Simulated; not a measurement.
# MnF2: what the fields show

Input file:

```
crystal:
  lattice:
    - [4.8738, 0.0, 0.0]
    - [0.0, 4.8738, 0.0]
    - [0.0, 0.0, 3.3107]
  atoms:
    - { symbol: Mn, position: [0.0, 0.0, 0.0], spin: 5.0 }
    - { symbol: Mn, position: [0.5, 0.5, 0.5], spin: 5.0 }
    - { symbol: F, position: [0.3053, 0.3053, 0.0] }
    - { symbol: F, position: [0.1947, 0.8053, 0.5] }
    - { symbol: F, position: [0.6947, 0.6947, 0.0] }
    - { symbol: F, position: [0.8053, 0.1947, 0.5] }
magnetization:
  spin_polarized: true
scf:
  occupations: { method: gaussian, width: 0.02 }
output:
  forces: true
  stress: true
  populations: true
  write_density: true
  write_potential: true
  elf: true
  volumetric_format: npy
hamiltonian:
  hubbard: { sites: [{ species: Mn, l: d, u_eff: 4.0 }] }
  xc: lda
kpoints:
  mp_grid: { grid: [6, 6, 9] }
```

Run with:

```sh
dft run input.yaml --threads 4 --pin off --max-ram 10240MiB --backend cpu --events-out ev --progress --plain --runs-dir out
```

Below, planes, directions and counts refer to the conventional cell (a = 4.87 Å, b = 4.87 Å, c = 3.31 Å, α = 90.00°, β = 90.00°, γ = 90.00°).

Space group P4₂/mnm; computed pressure about −3 GPa in this cell; the SCF solution may not be the lowest one; Hubbard U of 4 eV on Mn d only; the program warned that another magnetic order may lie lower; spin-polarised.

Method: DFT LDA+U, scalar-relativistic, plane waves, PAW.

Core electrons are frozen (PAW), and the valence fields are smoothed inside the atomic spheres.

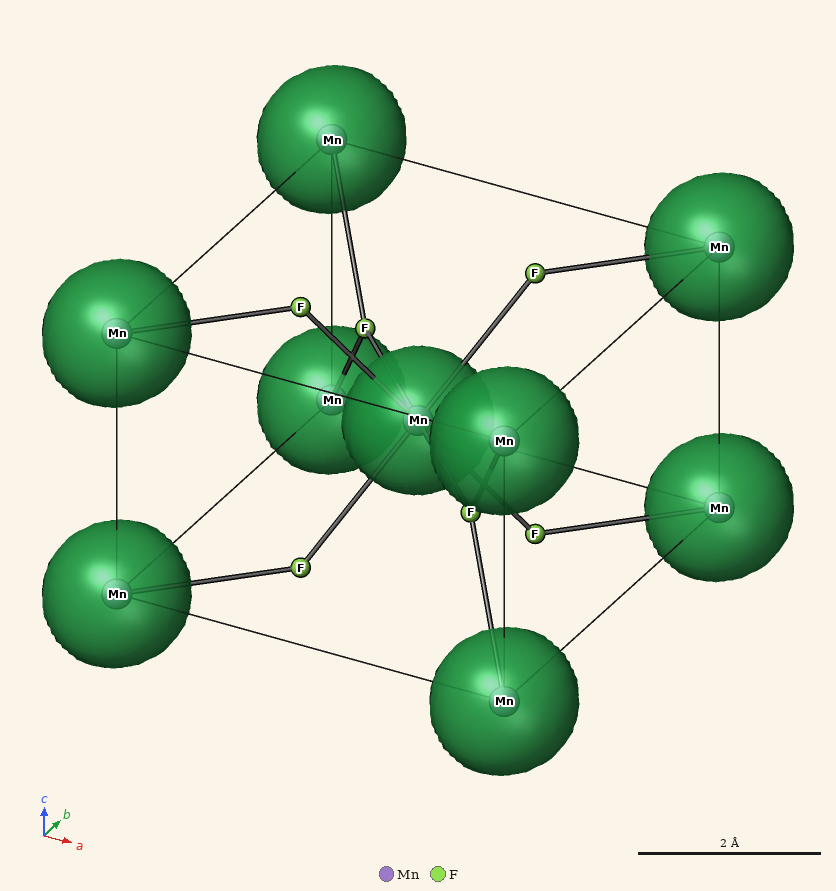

Figure 1. Isosurfaces of the spin density (up minus down) at +0.4 (green) and −0.4 e/Å³ (red), seen at an oblique angle. Sticks mark near contacts.

Describe the spin distribution.

Answer. The spin density sits on Mn: +4.2 μB (×2) in one cell of 6 atoms, with smaller moments on other sites: F (up to +0.08 μB): parallel moments (a ferromagnetic arrangement) in this solution. The cell of the calculation (6 atoms) carries 10.0 μB of net spin moment. Only one sign reaches the isovalue.

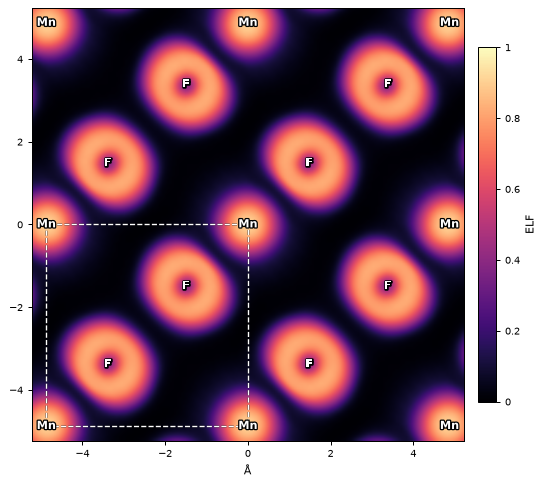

Figure 2. Electron localisation function on the (001) plane of the conventional cell.

Read the bonding off the picture.

Answer.
- The section cuts through Mn and F sites.
- Mn–F (2.10 Å): the ELF peaks at about 0.80 in the valence shell of F, 0.6 Å from its nucleus, and drops to about 0.10 between the two atoms; no shared electron pair shows on this line.
- The features right at Mn lie inside the PAW spheres, where the map follows smoothed inner orbitals and isn't to be read closely.

Time and hardware: the LDA+U single point behind this (6 atoms in its input) took 19 s of wall time on 4 threads of Intel Xeon at 2.5 GHz (Skylake/Cascade Lake), with a peak memory of 0.65 GiB. The host was shared, so the time is rough. The program was a development build.
